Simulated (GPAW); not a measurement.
# BeSe: electron bands with and without spin–orbit coupling

BeSe in the cubic space group F4̄3m, with a = 5.070 Å. Bands by LDA in GPAW; spin–orbit coupling was added to the finished states, not iterated to self-consistency. Each panel has its zero at its own valence-band top.

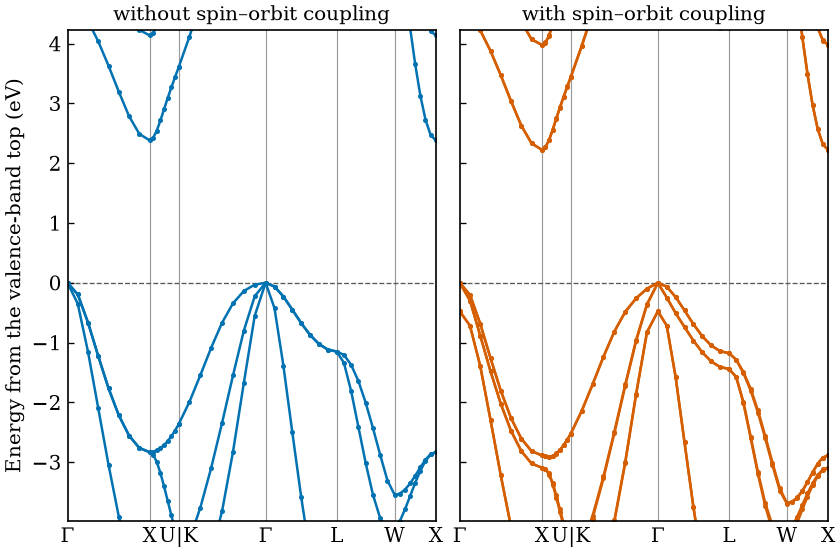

With spin–orbit coupling the gap on this path goes from 2.38 to 2.22 eV. The valence-band top, at Γ, is threefold degenerate without the coupling and splits by 0.48 eV with it.

Values given without a source come from calculations.

Wall times in the study that this comes from, which may hold more runs than are used here (GPAW, LDA, BeSe, 2 atoms, cutoff 600 eV), all on 4 MPI ranks of Arm Neoverse V1, shared host:

| run | k-mesh | wall time |
| --- | --- | --- |
| SCF | 8×8×8 | 4.8 s |
| bands | – | 6 s |

Each time is that of one step. Some steps read the files of earlier runs, which need not all be listed here.
